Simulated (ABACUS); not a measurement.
Run report: Pt, geometry relaxation (part 1 of 2)

The run: geometry relaxation of Pt (Fm-3m, 1 atom in the cell). Method and program: Kohn-Sham DFT of a periodic cell, PBE, SG15 ONCV 1.2 PBE, no spin polarisation (ABACUS 3.10.1).

The structure derives from an entry of the Crystallography Open Database.

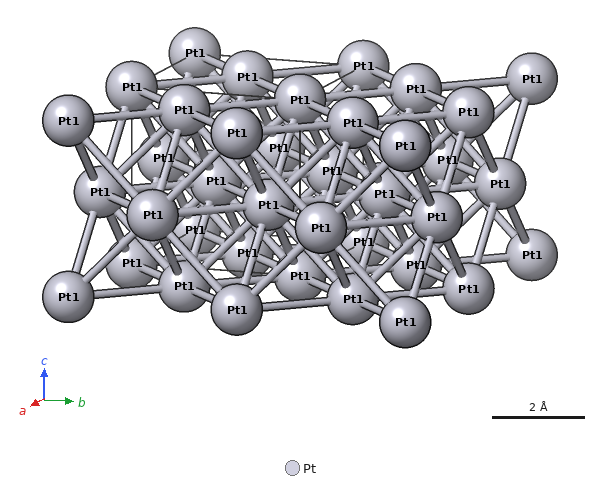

Fig. 1: The structure as given in the input (ball-and-stick view of the cell 4 times as large as that of the calculation, set on its symmetry axes, repeated 2 × 2 × 1, seen at an oblique angle; atoms are numbered from 1 in the order of the input).

### The input
```python
"""Relaxation by an ASE optimiser with ABACUS as a small file-based calculator."""
import re
import subprocess
import numpy as np
from ase.calculators.calculator import Calculator, all_changes
from ase.filters import FrechetCellFilter
from ase.io import read
from ase.optimize import BFGS
from ase.stress import full_3x3_to_voigt_6_stress
from ase.units import Bohr, GPa

atoms = read("POSCAR")
atoms = atoms[(-atoms.numbers).argsort(kind="stable")]  # ABACUS lists atoms element by element
pseudo = {'Pt': 'Pt_ONCV_PBE-1.2.upf'}
orbital = {'Pt': 'Pt_confined-atom_7au_2s1p1d.orb'}
magmoms = None
kmesh = [11, 11, 11]
params = {
    'suffix': 'Pt',
    'calculation': 'scf',
    'basis_type': 'lcao',
    'pseudo_dir': './',
    'orbital_dir': './',
    'symmetry': 1,
    'dft_functional': 'pbe',
    'ecutwfc': 100,
    'pseudo_rcut': 10,
    'nspin': 1,
    'nbands': 10,
    'ks_solver': 'genelpa',
    'smearing_method': 'fd',
    'smearing_sigma': 0.00367493,
    'scf_thr': 1e-07,
    'scf_nmax': 100,
    'mixing_type': 'broyden',
    'mixing_beta': 0.7,
    'cal_force': 1,
    'cal_stress': 1,
    'out_mul': 1,
}


def write_input(atoms):
    symbols = atoms.get_chemical_symbols()
    elements = list(dict.fromkeys(symbols))
    lines = ["ATOMIC_SPECIES"] + [f"{e} {atoms.get_masses()[symbols.index(e)]:.4f} {pseudo[e]}" for e in elements]
    if orbital:
        lines += ["", "NUMERICAL_ORBITAL"] + [orbital[e] for e in elements]
    lines += ["", "LATTICE_CONSTANT", f"{1 / Bohr:.10f}", "", "LATTICE_VECTORS"]
    lines += [" ".join(f"{x:.10f}" for x in v) for v in atoms.cell]
    lines += ["", "ATOMIC_POSITIONS", "Direct"]
    for e in elements:
        lines += ["", e, "0.0", str(symbols.count(e))]
        for i, p in enumerate(atoms.get_scaled_positions(wrap=False)):
            if symbols[i] == e:
                mag = "" if magmoms is None else " mag " + " ".join(str(x) for x in (magmoms[i] if isinstance(magmoms[i], list) else [magmoms[i]]))
                lines.append(" ".join(f"{x:.10f}" for x in p) + " 1 1 1" + mag)
    open("STRU", "w").write("\n".join(lines) + "\n")
    open("KPT", "w").write("K_POINTS\n0\nGamma\n%d %d %d 0 0 0\n" % tuple(kmesh))
    open("INPUT", "w").write("INPUT_PARAMETERS\n" + "".join(f"{k:<20s}{v}\n" for k, v in params.items()))


class Abacus(Calculator):
    implemented_properties = ["energy", "free_energy", "forces", "stress"]

    def calculate(self, atoms=None, properties=("energy",), system_changes=all_changes):
        super().calculate(atoms, properties, system_changes)
        write_input(self.atoms)
        subprocess.run(['mpirun', '-np', '4', 'abacus'], check=True)
        log = open("OUT.Pt/running_scf.log").read()
        if "charge density convergence is achieved" not in log:
            raise RuntimeError("SCF not converged")
        rows = lambda title, n: np.array([l.split()[-3:] for l in log.split(title)[-1].split("\n")[2:2 + n]], float)
        energy = float(re.findall(r"FINAL_ETOT_IS (\S+)", log)[-1])
        stress = -rows("TOTAL-STRESS", 3) / 10 * GPa  # ABACUS prints kbar, compression positive
        self.results = dict(energy=energy, free_energy=energy, forces=rows("TOTAL-FORCE", len(self.atoms)), stress=full_3x3_to_voigt_6_stress(stress))


atoms.calc = Abacus()
opt = BFGS(FrechetCellFilter(atoms), logfile="opt.log", trajectory="relax.traj")
print("optimiser converged:", opt.run(fmax=0.01, steps=60))
```

### File POSCAR
```
Pt
1.0
    0.0000000000      1.9609000000      1.9609000000
    1.9609000000      0.0000000000      1.9609000000
    1.9609000000      1.9609000000      0.0000000000
Pt
1
Direct
    0.0000000000      0.0000000000      0.0000000000
```

### File INPUT
```
INPUT_PARAMETERS
suffix              Pt
calculation         scf
basis_type          lcao
pseudo_dir          ./
orbital_dir         ./
symmetry            1
dft_functional      pbe
ecutwfc             100
pseudo_rcut         10
nspin               1
nbands              10
ks_solver           genelpa
smearing_method     fd
smearing_sigma      0.00367493
scf_thr             1e-07
scf_nmax            100
mixing_type         broyden
mixing_beta         0.7
cal_force           1
cal_stress          1
out_mul             1
```

### File STRU
```
ATOMIC_SPECIES
Pt 195.0840 Pt_ONCV_PBE-1.2.upf

NUMERICAL_ORBITAL
Pt_confined-atom_7au_2s1p1d.orb

LATTICE_CONSTANT
1.8897261258

LATTICE_VECTORS
0.0000000000 2.0773134515 2.0773134515
2.0773134515 0.0000000000 2.0773134515
2.0773134515 2.0773134515 0.0000000000

ATOMIC_POSITIONS
Direct

Pt
0.0
1
0.0000000000 0.0000000000 -0.0000000000 1 1 1
```

### File KPT
```
K_POINTS
0
Gamma
11 11 11 0 0 0
```

Run on 4 threads of Intel Xeon (Granite Rapids), 16 GiB of memory available, shared host.

Run as:
```bash
OMP_NUM_THREADS=1 python run_abacus.py > log
```

### What the program printed
```
ABACUS v3.10.1

               Atomic-orbital Based Ab-initio Computation at UStc

 ------------------------------------------------------------------------------------

 READING GENERAL INFORMATION
                           global_out_dir = OUT.Pt/
                           global_in_card = INPUT
                               pseudo_dir = ./
                              orbital_dir = ./
                                    DSIZE = 4
                                    GSIZE = 1

 READING UNITCELL INFORMATION
                                    ntype = 1
                  lattice constant (Bohr) = 1.88973
              lattice constant (Angstrom) = 1

 READING ATOM TYPE 1
                               atom label = Pt
                      L=0, number of zeta = 2
                      L=1, number of zeta = 1
                      L=2, number of zeta = 1
             number of atom for this type = 1

                        TOTAL ATOM NUMBER = 1
DIRECT COORDINATES
    atom                   x                   y                   z     mag                  vx                  vy                  vz
taud_Pt1            0.0000000000        0.0000000000        0.0000000000  0.0000        0.0000000000        0.0000000000        0.0000000000

                          Volume (Bohr^3) = 120.985
                             Volume (A^3) = 17.9282

 Lattice vectors: (Cartesian coordinate: in unit of a_0)
                   +0            +2.07731            +2.07731
             +2.07731                  +0            +2.07731
             +2.07731            +2.07731                  +0
 Reciprocal vectors: (Cartesian coordinate: in unit of 2 pi/a_0)
            -0.240696           +0.240696           +0.240696
            +0.240696           -0.240696           +0.240696
            +0.240696           +0.240696           -0.240696
 The esolver type has been set to : ksdft_lcao

                PAO radial cut off (Bohr) = 10

 Read in pseudopotential file is Pt_ONCV_PBE-1.2.upf
                     pseudopotential type = NC
          exchange-correlation functional = PBE
                 nonlocal core correction = 0
                        valence electrons = 18
                                     lmax = 3
                           number of zeta = 0
                     number of projectors = 8
                           L of projector = 0
                           L of projector = 0
                           L of projector = 1
                           L of projector = 1
                           L of projector = 2
                           L of projector = 2
                           L of projector = 3
                           L of projector = 3
     initial pseudo atomic orbital number = 0

 SETUP THE ELECTRONS NUMBER
            electron number of element Pt = 18
      total electron number of element Pt = 18
            AUTOSET number of electrons:  = 18
                           occupied bands = 9
                                   NLOCAL = 10
                                   NBANDS = 10
                                   NBANDS = 10
                                   NLOCAL = 10

%%%%%%%%%%%%%%%%%%%%%%%%%%%%%%%%%%%%%%%%%%%%%%%%%%%%%%%%%%%%%%%%%%%%%%%%%%%%%%%%%%%%%%%%%%%%%%%%%%%%%%%%%%
 Warning: the number of valence electrons in pseudopotential > 10 for Pt: [Xe] 4f14 5d9 6s1
 Pseudopotentials with additional electrons can yield (more) accurate outcomes, but may be less efficient.
 If you're confident that your chosen pseudopotential is appropriate, you can safely ignore this warning.
%%%%%%%%%%%%%%%%%%%%%%%%%%%%%%%%%%%%%%%%%%%%%%%%%%%%%%%%%%%%%%%%%%%%%%%%%%%%%%%%%%%%%%%%%%%%%%%%%%%%%%%%%%

 SETUP THE PLANE WAVE BASIS
 energy cutoff for charge/potential (unit:Ry) = 400
            fft grid for charge/potential = [ 36, 36, 36 ]
                        fft grid division = [ 3, 3, 3 ]
        big fft grid for charge/potential = [ 12, 12, 12 ]
                                     nbxx = 432
                                     nrxx = 11664

 SETUP PLANE WAVES FOR CHARGE/POTENTIAL
                    number of plane waves = 16361
                         number of sticks = 847

 PARALLEL PW FOR CHARGE/POTENTIAL
     PROC   COLUMNS(POT)             PW
        1            211           4088
        2            212           4091
        3            212           4091
        4            212           4091
 --------------- sum -------------------
        4            847          16361
                            number of |g| = 205
                                  max |g| = 35.9193
                                  min |g| = 0.463475

----------- Double Check Mixing Parameters Begin ------------
mixing_type: broyden
mixing_beta: 0.7
mixing_gg0: 1
mixing_gg0_min: 0.1
mixing_ndim: 8
----------- Double Check Mixing Parameters End ------------

 LATTICE VECTORS: (CARTESIAN COORDINATE: IN UNIT OF A0)
                   +0            +2.07731            +2.07731
             +2.07731                  +0            +2.07731
             +2.07731            +2.07731                  +0
                       right hand lattice = 1
                                   NORM_A = 2.93776
                                   NORM_B = 2.93776
                                   NORM_C = 2.93776
                           ALPHA (DEGREE) = 60
                           BETA  (DEGREE) = 60
                           GAMMA (DEGREE) = 60

 The lattice vectors have been changed (STRU_SIMPLE.cif)

(for optimal symmetric configuration:)
                             BRAVAIS TYPE = 3
                     BRAVAIS LATTICE NAME = 03. Cubic F (face-centered)
                                    ibrav = 3
                                    IBRAV = 3
                                  BRAVAIS = FACE CENTERED CUBIC
                       LATTICE CONSTANT A = 4.15463
Original cell was already a primitive cell.
                        ROTATION MATRICES = 48
              PURE POINT GROUP OPERATIONS = 48
                   SPACE GROUP OPERATIONS = 48
                              POINT GROUP = O_h
               POINT GROUP IN SPACE GROUP = O_h

 SETUP K-POINTS
                                    nspin = 1
                   Input type of k points = Monkhorst-Pack(Gamma)
                                   nkstot = 1331
                       right hand lattice = 1
(for reciprocal lattice: )
                             BRAVAIS TYPE = 2
                     BRAVAIS LATTICE NAME = 02. Cubic I (body-centered)
                                    ibrav = 2
                       right hand lattice = 1
(for k-lattice: )
                             BRAVAIS TYPE = 2
                     BRAVAIS LATTICE NAME = 02. Cubic I (body-centered)
                                    ibrav = 2
                       right hand lattice = 1
                        ROTATION MATRICES = 48
                               nkstot_ibz = 56
K-POINTS REDUCTION ACCORDING TO SYMMETRY
     IBZ    DIRECT_X    DIRECT_Y    DIRECT_Z  WEIGHT  ibz2bz
       1  0.00000000  0.00000000  0.00000000  0.0008       0
       2  0.09090909  0.09090909  0.09090909  0.0060       1
       3  0.18181818  0.18181818  0.18181818  0.0060       2
       4  0.27272727  0.27272727  0.27272727  0.0060       3
       5  0.36363636  0.36363636  0.36363636  0.0060       4
       6  0.45454545  0.45454545  0.45454545  0.0060       5
       7  0.09090909  0.09090909  0.00000000  0.0045      12
       8  0.18181818  0.18181818  0.09090909  0.0180      13
       9  0.27272727  0.27272727  0.18181818  0.0180      14
      10  0.36363636  0.36363636  0.27272727  0.0180      15
      11  0.45454545  0.45454545  0.36363636  0.0180      16
      12 -0.45454545  0.45454545  0.45454545  0.0180      17
      13  0.45454545  0.36363636  0.36363636  0.0180      18
      14  0.36363636  0.27272727  0.27272727  0.0180      19
      15  0.27272727  0.18181818  0.18181818  0.0180      20
      16  0.18181818  0.09090909  0.09090909  0.0090      21
      17  0.18181818  0.18181818  0.00000000  0.0045      24
      18  0.27272727  0.27272727  0.09090909  0.0180      25
      19  0.36363636  0.36363636  0.18181818  0.0180      26
      20  0.45454545  0.45454545  0.27272727  0.0180      27
      21 -0.36363636  0.45454545  0.45454545  0.0180      28
      22 -0.45454545  0.36363636  0.36363636  0.0180      29
      23  0.45454545  0.27272727  0.27272727  0.0180      30
      24  0.36363636  0.18181818  0.18181818  0.0090      31
      25  0.27272727  0.27272727  0.00000000  0.0045      36
      26  0.36363636  0.36363636  0.09090909  0.0180      37
      27  0.45454545  0.45454545  0.18181818  0.0180      38
      28 -0.27272727  0.45454545  0.45454545  0.0180      39
      29 -0.36363636  0.36363636  0.36363636  0.0180      40
      30 -0.45454545  0.27272727  0.27272727  0.0090      41
[... 26 further k points ...]

                               nkstot now = 56
[... K-POINTS DIRECT COORDINATES: 56 rows ...]

           k-point number in this process = 56
       minimum distributed K point number = 56
[... stars of the k points ...]

[... K-POINTS CARTESIAN COORDINATES: 56 rows ...]

[... K-POINTS DIRECT COORDINATES: 56 rows ...]
```
